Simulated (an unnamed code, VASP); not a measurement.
# Cross-check of ZnSe (Stilleite) between VASP and the unnamed code

One calculation is typed for both programs; each brings its own data sets and cutoff. How far apart do they land? The cell comes out of the VASP series on this material, whose earlier steps may have relaxed, scaled or displaced it; both programs get it as it stands.

Method: plane waves, with VASP 6.6.1 beside it; relaxation of cell and atoms at LDA and zone-centre phonons at LDA, in the unnamed code.

## 1. The structure

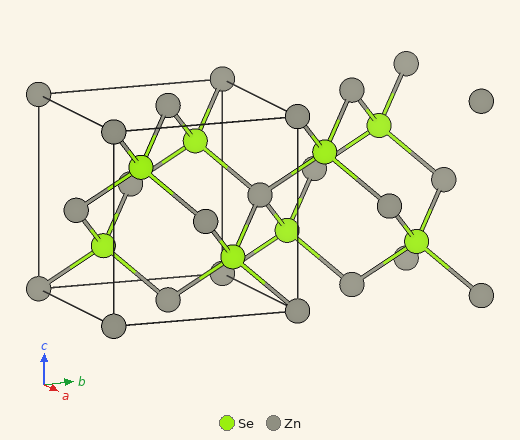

The cell as given, slightly off an axis (selenium green, zinc grey). 1×2×1 cells are drawn. This picture shows the conventional cell, with its axes. Bonds to atoms that aren't drawn are left out. Some periodic images of atoms are drawn too.

## 2. VASP: relaxation of cell and atoms, LDA

The relaxed volume is the usual yardstick between codes: its relative difference is about their pressure difference at one cell divided by the bulk modulus.

Lines of VASP's logs that name or quote its potential files are left out.

Contents of INCAR:

```
SYSTEM = ZnSe
PREC = Accurate
ENCUT = 450
EDIFF = 1E-07
NELM = 100
ISMEAR = 0
SIGMA = 0.03
LREAL = .FALSE.
ALGO = Normal
GGA = CA
NBANDS = 15
LORBIT = 11
LWAVE = .FALSE.
LCHARG = .FALSE.
KPAR = 4
IBRION = 2
NSW = 50
ISIF = 3
EDIFFG = -0.002
```

Contents of POSCAR:

```
ZnSe
1.0
    0.0000000000      2.7878797714      2.7878797714
    2.7878797714      0.0000000000      2.7878797714
    2.7878797714      2.7878797714      0.0000000000
Se Zn
1 1
Direct
    0.7500000000      0.7500000000      0.7500000000
    0.0000000000      0.0000000000      0.0000000000
```

Contents of KPOINTS:

```
Automatic mesh
0
Gamma
10 10 10
0 0 0
```

PAW data sets: Se and Zn (LDA family, release 64).

On the command line:

```console
$ mpirun -np 4 vasp_std
```

Numbers of over 12 decimals in the logs are rounded to 6 here.

What it wrote:

```text
[banner, memory and clock lines left out]
running    4 mpi-ranks, on    1 nodes
 distrk:  each k-point on    1 cores,    4 groups
 distr:  one band on    1 cores,    1 groups

 POSCAR found type information on POSCAR SeZn
 POSCAR found :  2 types and       2 ions
 LDA part: xc-table for (Slater(with rela. corr.)+CA(PZ))
 , standard interpolation
 POSCAR, INCAR and KPOINTS ok, starting setup
 FFT: planning ... GRIDC
 FFT: planning ... GRID_SOFT
 FFT: planning ... GRID
 WAVECAR not read
 entering main loop
       N       E                     dE             d eps       ncg     rms          rms(c)
DAV:   1     0.840761484847E+02    0.84076E+02   -0.82892E+03  1410   0.127E+03
DAV:   2    -0.229157608502E+01   -0.86368E+02   -0.81717E+02  1536   0.250E+02
DAV:   3    -0.763810634329E+01   -0.53465E+01   -0.53231E+01  1704   0.626E+01
DAV:   4    -0.768345666755E+01   -0.45350E-01   -0.45344E-01  1711   0.620E+00
DAV:   5    -0.768368574971E+01   -0.22908E-03   -0.22908E-03  1802   0.401E-01    0.525E+00
DAV:   6    -0.740352177299E+01    0.28016E+00   -0.59346E-01  1999   0.272E+01    0.396E+00
DAV:   7    -0.737739570861E+01    0.26126E-01   -0.16372E-01  1648   0.411E+00    0.164E+00
DAV:   8    -0.737297959255E+01    0.44161E-02   -0.35708E-03  2121   0.835E-01    0.426E-01
DAV:   9    -0.737242090316E+01    0.55869E-03   -0.95284E-04  1655   0.261E-01    0.590E-02
DAV:  10    -0.737243837475E+01   -0.17472E-04   -0.11680E-04  1821   0.116E-01    0.183E-02
DAV:  11    -0.737243135416E+01    0.70206E-05   -0.15448E-05  2101   0.646E-02    0.442E-03
DAV:  12    -0.737243140676E+01   -0.52601E-07   -0.25330E-06  1683   0.117E-02    0.119E-03
DAV:  13    -0.737243142958E+01   -0.22820E-07   -0.81455E-08  1041   0.253E-03
   1 F= -.73724314E+01 E0= -.73724314E+01  d E =-.737243E+01
 curvature:   0.00 expect dE= 0.000E+00 dE for cont linesearch  0.000E+00
 trial: gam= 0.00000 g(F)=  0.408E-45 g(S)=  0.850E-05 ort = 0.000E+00 (trialstep = 0.100E+01)
 search vector abs. value=  0.850E-05
 bond charge predicted
       N       E                     dE             d eps       ncg     rms          rms(c)
DAV:   1    -0.737255303906E+01   -0.12163E-03   -0.13552E-03  1732   0.756E-01    0.770E-02
DAV:   2    -0.737244958426E+01    0.10345E-03   -0.32860E-04  1739   0.501E-01    0.281E-02
DAV:   3    -0.737243695767E+01    0.12627E-04   -0.11744E-05  1621   0.382E-02    0.136E-02
DAV:   4    -0.737243352923E+01    0.34284E-05   -0.20330E-06  1760   0.201E-02    0.515E-03
DAV:   5    -0.737243310998E+01    0.41925E-06   -0.43738E-07  1948   0.111E-02    0.479E-04
DAV:   6    -0.737243311400E+01   -0.40206E-08   -0.99720E-08   821   0.354E-03
   2 F= -.73724331E+01 E0= -.73724331E+01  d E =-.168442E-05
 trial-energy change:   -0.000002  1 .order   -0.000003   -0.000009    0.000003
 step:   0.6033(harm=  0.7574)  dis= 0.00000  next Energy=    -7.372434 (dE=-0.230E-05)
 reached required accuracy - stopping structural energy minimisation
```

From OUTCAR (step 2):

```text
ion  position               nearest neighbor table
   1  0.750  0.750  0.750-   2 2.41   2 2.41   2 2.41   2 2.41
   2  0.000  0.000  0.000-   1 2.41   1 2.41   1 2.41   1 2.41

  LATTYP: Found a face centered cubic cell.
 ALAT       =     5.5757595428

 Subroutine GETGRP returns: Found 24 space group operations
 (whereof 24 operations were pure point group operations)

The static configuration has the point symmetry T_d .

 Found     47 irreducible k-points:

   k-points           NKPTS =     47   k-points in BZ     NKDIM =     47   number of bands    NBANDS=     15

   dimension x,y,z NGX =    28 NGY =   28 NGZ =   28
   dimension x,y,z NGXF=    56 NGYF=   56 NGZF=   56

   ENCUT  =  450.0 eV  33.07 Ry    5.75 a.u.   6.82  6.82  6.82*2*pi/ulx,y,z

   NELECT =      18.0000    total number of electrons

 k-points in reciprocal lattice and weights: Automatic mesh
   0.00000000  0.00000000  0.00000000       0.001
   0.10000000  0.00000000  0.00000000       0.008
   0.20000000  0.00000000  0.00000000       0.008
   0.30000000  0.00000000  0.00000000       0.008
   0.40000000  0.00000000  0.00000000       0.008
   0.50000000  0.00000000  0.00000000       0.004
   0.10000000  0.10000000  0.00000000       0.006
   0.20000000  0.10000000  0.00000000       0.024
   0.30000000  0.10000000  0.00000000       0.024
[...]
-0.30000000  0.40000000  0.20000000       0.024
  -0.30000000  0.50000000  0.20000000       0.012

 average (electrostatic) potential at core
       1 -61.8340       2 -37.8815

 E-fermi :   2.1230

 k-point     1 :       0.0000    0.0000    0.0000
  band No.  band energies     occupation
    ...
      5      -4.5075      2.00000
      6      -4.5075      2.00000
      7       1.9573      2.00000
      8       1.9573      2.00000
      9       1.9573      2.00000
     10       3.2319      0.00000
     11       7.6423      0.00000
     12       7.6423      0.00000
     13       7.6423      0.00000
     14      11.7992      0.00000
    ...

 k-point     2 :       0.1000    0.0000    0.0000
  band No.  band energies     occupation
    ...
      5      -4.5087      2.00000
      6      -4.5087      2.00000
      7       0.9194      2.00000
      8       1.8454      2.00000
      9       1.8454      2.00000
     10       4.0331      0.00000
     11       7.5770      0.00000
     12       7.8261      0.00000
     13       7.8261      0.00000
     14      12.4434      0.00000
    ...

 k-point     3 :       0.2000    0.0000    0.0000
  band No.  band energies     occupation
    ...
      5      -4.5094      2.00000
      6      -4.5094      2.00000
      7      -0.5687      2.00000
      8       1.5801      2.00000
      9       1.5801      2.00000
     10       4.6257      0.00000
     11       7.9960      0.00000
     12       8.1887      0.00000
     13       8.1887      0.00000
     14      12.3359      0.00000
    ...

  Total        0.0034715      0.0034715      0.0034715      0.0000000      0.0000000      0.0000000
  in kB        0.1284434      0.1284434      0.1284434      0.0000000      0.0000000      0.0000000
  external PRESSURE =       0.1284434 kB  Pullay stress =       0.0000000 kB

  energy-cutoff  :      450.00
  volume of cell :       43.30
      direct lattice vectors                 reciprocal lattice vectors
     0.000000000  2.787150873  2.787150873    -0.179394666  0.179394666  0.179394666
     2.787150873  0.000000000  2.787150873     0.179394666 -0.179394666  0.179394666
     2.787150873  2.787150873 -0.000000000     0.179394666  0.179394666 -0.179394666

 POSITION                                       TOTAL-FORCE (eV/Angst)
 -----------------------------------------------------------------------------------
      4.18073      4.18073      4.18073         0.000000     -0.000000     -0.000000
      5.57430      2.78715      2.78715        -0.000000      0.000000      0.000000
 -----------------------------------------------------------------------------------
    total drift:                               -0.000001     -0.000001     -0.000001

  FREE ENERGIE OF THE ION-ELECTRON SYSTEM (eV)
  ---------------------------------------------------
  free  energy   TOTEN  =        -7.3724331140 eV

  energy  without entropy=       -7.3724331140  energy(sigma->0) =       -7.37243311

 reached required accuracy - stopping structural energy minimisation

 total charge
# of ion       s       p       d       tot
------------------------------------------
    1        1.440   2.440   0.035   3.915
    2        0.558   0.495   9.789  10.841
--------------------------------------------------
tot          1.998   2.935   9.824  14.757

[... 3 further parts left out ...]
```

## 3. The unnamed code: relaxation of cell and atoms, LDA

The unnamed code runs on its default PAW (the set named soft_2) files.

The same cell, functional (in two slightly different forms), mesh and smearing now go to the unnamed code, which takes its cutoff from its data sets.

Contents of input.yaml:

```yaml
crystal:
  lattice:
    - [0.0, 2.7878797714, 2.7878797714]
    - [2.7878797714, 0.0, 2.7878797714]
    - [2.7878797714, 2.7878797714, 0.0]
  atoms:
    - { symbol: Se, position: [0.75, 0.75, 0.75] }
    - { symbol: Zn, position: [0.0, 0.0, 0.0] }
hamiltonian:
  xc: lda
  pseudopotentials: { kind: paw }
kpoints:
  mp_grid: { grid: [10, 10, 10] }
scf:
  occupations: { method: gaussian, width: 0.03 }
relax:
  f_tol: 0.01
  max_steps: 60
  cell: { stress_tol: 0.05 }
output:
  forces: true
  stress: true
```

On the command line:

```console
$ dft run input.yaml --threads 4 --pin off --max-ram 9216MiB --backend cpu --events-out ev --progress --plain --runs-dir out
```

What it wrote:

```text
Engine: dft, aarch64-unknown-linux-gnu
Pseudopotentials: kind: paw
Pseudopotential: Se, paw, valence charge 16, recommended cutoff 420 eV (normal), Se.paw
Pseudopotential: Zn, paw, valence charge 12, recommended cutoff 420 eV (normal), Zn.paw
Functional definition: SPW92
  exchange = slater_x
  correlation = pw_c
Crystal: 2 atoms, lattice volume = 43.336 Å³
Basis set: ecut = 420 eV, 869 PW (Γ)
Bands: 18, of which v1, the nominal top of the filled ones, is band 14 counted from 1 (13 counted from 0)
Symmetry: 24 space group operations
Space group: F-43m (ITA 216), of the structure as read, at distance tolerance 3.5e-5 Å
k-points: 47 of 1000 (time reversal used)
Non-local potential: Se, projectors of the file, l = 0: 2, l = 1: 2, l = 2: 3, l = 3: 1
Non-local potential: Zn, projectors of the file, l = 0: 2, l = 1: 2, l = 2: 3, l = 3: 1
PAW form: soft (Blöchl's): semilocal exchange-correlation on the pseudo side does not see the compensation charge
PAW frozen core: Se, regenerated for the run's functional, and the local potential with it (the file was generated under x = pbe(κ = 0.804, μ = 0.219515), c = pbe(β = 0.066725))
PAW frozen core: Zn, regenerated for the run's functional, and the local potential with it (the file was generated under x = pbe(κ = 0.804, μ = 0.219515), c = pbe(β = 0.066725))
PAW one-centre angular grid: Se, 590 points (default); XC on 64 Gauss nodes
PAW one-centre angular grid: Zn, 590 points (default); XC on 64 Gauss nodes
Initial density: superposition of atomic densities (neutral atoms: chi_scale 0, normalization atom), corrected by the library's trained network
Initial wavefunctions: pseudopotential atomic-orbital guess
Functional: x = slater, c = lda
SCF iter   1: F=—  HF=-8630.853309 eV  |F-HF|=—  |Δ(HF+E_count)|=         —  Δρ=5.40e-3  dr2=7.14e-3  ethr=1.77e-3  ⟨swp⟩=5.9  Hψ=4368  notcnv=0
preconditioner: auto → none  [insulator: Δε(μ)=1.198 eV  Ē_g=12.101 eV  σ=0.030 eV  W_gap=1.00  n_scr=14 (ndim 8)  ℏωp=23.9 eV  f_vac=0.102  D(μ)=0.00/eV (n_scr^D=0)  ε∞_Penn≈4.9]
SCF iter   2: F=—  HF=-8630.851105 eV  |F-HF|=—  |Δ(HF+E_count)|=   2.20e-3  Δρ=2.03e-3  dr2=8.72e-4  ethr=2.55e-5  ⟨swp⟩=2.0  Hψ=1788  notcnv=0
SCF iter   3: F=—  HF=-8630.851000 eV  |F-HF|=—  |Δ(HF+E_count)|=   1.05e-4  Δρ=1.45e-3  dr2=3.98e-4  ethr=3.11e-6  ⟨swp⟩=2.0  Hψ=1311  notcnv=0
SCF iter   4: F=—  HF=-8630.850895 eV  |F-HF|=—  |Δ(HF+E_count)|=   1.05e-4  Δρ=2.59e-4  dr2=2.38e-5  ethr=1.42e-6  ⟨swp⟩=2.0  Hψ=1220  notcnv=0
SCF iter   5: F=—  HF=-8630.850886 eV  |F-HF|=—  |Δ(HF+E_count)|=   8.95e-6  Δρ=2.04e-5  dr2=1.87e-7  ethr=8.50e-8  ⟨swp⟩=2.0  Hψ=1237  notcnv=0
SCF iter   6: F=-8630.850886 eV  HF=-8630.850886 eV  |F-HF|=2.99e-8  |Δ(HF+E_count)|=   5.56e-8  Δρ=5.13e-6  dr2=7.18e-9  ethr=3.57e-10  ⟨swp⟩=4.9  Hψ=3238  notcnv=0
SCF 1 converged in 6 iterations: F = -8630.850886 eV  dr2 = 7.18e-9
  greatest PAW one-centre occupation: 1.000 electrons in one spin orbital (limit 2), on the Se atom at site 0 (counted from 0), in its partial waves of l = 2
relax step   1: F+E_penalty+E_count = -8630.85088622 eV  Δ(F+E_penalty+E_count) = +0.000e0 eV  max|allowed force component| = 1.434e-16 eV/Å  Δτ_max = 0.0000 Å  P = -0.318 GPa  Ω = 43.336 Å³  (6 SCF iters, dr2 threshold 1.00e-7 eV, accepted)
[...]
relax step   2: F+E_penalty+E_count = -8630.85110831 eV  Δ(F+E_penalty+E_count) = -2.221e-4 eV  max|allowed force component| = 6.129e-17 eV/Å  Δτ_max = 0.0000 Å  P = -0.087 GPa  Ω = 43.195 Å³  energy of the carried Pulay correction = +4.261e-5 eV  (4 SCF iters, dr2 threshold 2.00e-7 eV, accepted)
[...]
relax step   3: F+E_penalty+E_count = -8630.85113859 eV  Δ(F+E_penalty+E_count) = -3.028e-5 eV  max|allowed force component| = 5.146e-17 eV/Å  Δτ_max = 0.0000 Å  P = +0.001 GPa  Ω = 43.142 Å³  energy of the carried Pulay correction = +5.861e-5 eV  (4 SCF iters, dr2 threshold 1.89e-8 eV, accepted)
[...]
relax step   4: F+E_penalty+E_count = -8630.85107198 eV  Δ(F+E_penalty+E_count) = +6.661e-5 eV  max|allowed force component| = 5.667e-17 eV/Å  Δτ_max = 0.0000 Å  P = +0.001 GPa  Ω = 43.142 Å³  stress off target by 1.01e-3 GPa  SCF on the basis re-selected at this cell (its energy is not comparable with the rows above)  (5 SCF iters)
basis re-selected at this cell: Δ(F+E_penalty+E_count) = +6.661e-5 eV, ΔP = +0.000 GPa vs the last step (what re-selecting the basis moved, of the pressure what is left beyond the Pulay correction that the steps carried, after the strain that the cell walked since its last selection, with what the two solves' SCF thresholds leave and, on support functions, any second-order correction that the steps lacked; it is no m [...]
SCF converged after 5 iterations
Free energy (F): -8630.851072 eV
Harris-Foulkes:  -8630.851072 eV  (|F-HF|=1.82e-12)
Internal energy: -8630.851072 eV  (E = F + TS)
E sigma→0 (E₀):  -8630.851072 eV
Fermi energy:    7.833457 eV
--- Per-component energies (eV) ---
  E_band       = -377.485611
  E_kinetic    = 252.133795
  E_local      = -4322.815828  (includes V_loc(G=0)·N_el)
  E_nonlocal   = 27.333443
  E_hartree    = 2001.321402
  E_xc         = -239.797894
  E_vxc        = -152.904083  (∫ρ·V_xc dr)
  E_paw        = -3582.886781  (= ΣΔE_a)
  E_vpaw       = -183.874681  (= ΣTr[D̂ρ^β])
  E_aug_tail   = -0.000959  (compensation charges beyond the density's cutoff)
  E_ewald      = -2769.912752
  E_core_change = 3.774504  (= ΣΔE_core)
  E_smearing   = -0.000000  (= −TS)
  E_closure    = -0.000000  (closes the sum)
  Σ components = -8630.851072   (vs F -8630.851072, Δ=0.00e0)
--- Forces (eV/Å), atoms counted from 1 ---
  atom   1  Se     0.00000000    -0.00000000    -0.00000000
  atom   2  Zn    -0.00000000     0.00000000     0.00000000
  max |Σ_I F_I| component: 8.10e-17 eV/Å
--- Stress (GPa, compression-positive) ---
        0.001011       0.000000       0.000000
        0.000000       0.001011       0.000000
        0.000000       0.000000       0.001011
  P = ⅓ Tr σ = 0.0010 GPa (0.010 kbar)
--- Relaxed structure (3 steps of the walk, 3 accepted, 1 SCFs on fresh bases) ---
  F+E_penalty+E_count = -8630.85107198 eV   max|allowed force component| = 5.667e-17 eV/Å   (the final SCF, on the basis selected at the relaxed cell)
  cell:  # Å, volume = 43.1417 Å³
    - [0, 2.783701, 2.783701]
    - [2.783701, 0, 2.783701]
    - [2.783701, 2.783701, 0]
  atoms:
    - { symbol: Se, position: [0.750000, 0.750000, 0.750000] }
    - { symbol: Zn, position: [0, 0, 0] }
```

Wall time 3.4 s (4 threads of Arm Neoverse V1, shared host); peak memory 0.37 GiB; 12 s of CPU time.

## 4. Differences

Known differences besides the PAW data sets themselves: the two LDA forms differ slightly; both relaxations stop at a tolerance, which leaves soft axes loose, and VASP keeps its plane-wave basis; the data sets hold 28 valence electrons in the unnamed code (default PAW (the set named soft_2) files) and 18 in VASP; the cutoff is 420 eV in the unnamed code and 450 eV in VASP; the unnamed code makes its cores anew for this functional, VASP keeps those of its LDA data sets; the unnamed code adds a Pulay correction to the stress that steers its cell, VASP none. Total energies have different zeros and are not compared.

Both answers:

| quantity | unnamed code | VASP | difference |
| --- | --- | --- | --- |
| volume (Å³) | 43.14 | 43.30 | -0.37 % |
| edge a after relaxation, in the typed setting (Å) | 3.937 | 3.942 | -0.12 % |

The walks stopped with 0.00 GPa left in the unnamed code and 0.01 GPa in VASP; each walk ends within a tolerance, so the volume difference is uncertain by about these residues over the bulk modulus, most in soft cells.

[end of part 1 of 2]

[Lines on the potential files, build, host, timing and source positions are cut from VASP's logs without a mark.]

[Logs are printed without paths, hosts, clocks, repeated set-up lines and the standing remarks that a program may print on its own settings, such as how far it seeks lower states.]

[Hosts, paths, dates, database ids (printed as entryN), source tags and the programs' standing remarks are cut or masked in the printed files.]
